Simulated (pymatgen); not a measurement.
# ZrGeS: neutron powder diffraction

ZrGeS is tetragonal, space group P4/nmm (No. 129). The neutron powder pattern was calculated from the crystal structure from 10° to 120° for neutrons of 1.909 Å (kinematic theory, the nuclei alone scatter, the atoms at rest). Lines under 1 % of the strongest are left out.

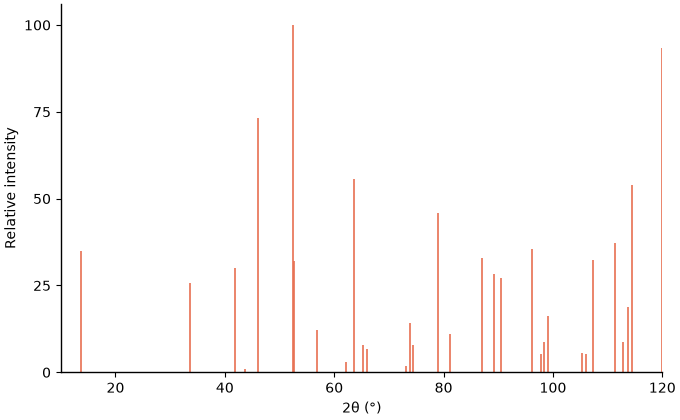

**Which spacing of lattice planes gives the strongest line?** d = λ / (2 sin θ) = 1.9090 / (2 × sin 26.225°) = 2.160 Å; the planes are (112).

**Where would the line at 13.67° stand with neutrons of 1.15 Å?** The spacing stays at 8.019 Å, so sin θ = 1.15 / (2 × 8.019) = 0.0717 and 2θ = 8.2°.

**(200) stands at 63.53° and (001) at 13.67°. What are a and c of this tetragonal cell?** (200) gives a = d√(h² + k²) = 1.813 × 2.000 = 3.63 Å; (001) gives c = d = 8.019 Å.

The run (pymatgen, neutron powder pattern, ZrGeS) took 1.4 s on 1 thread of Arm Neoverse V2, shared host.
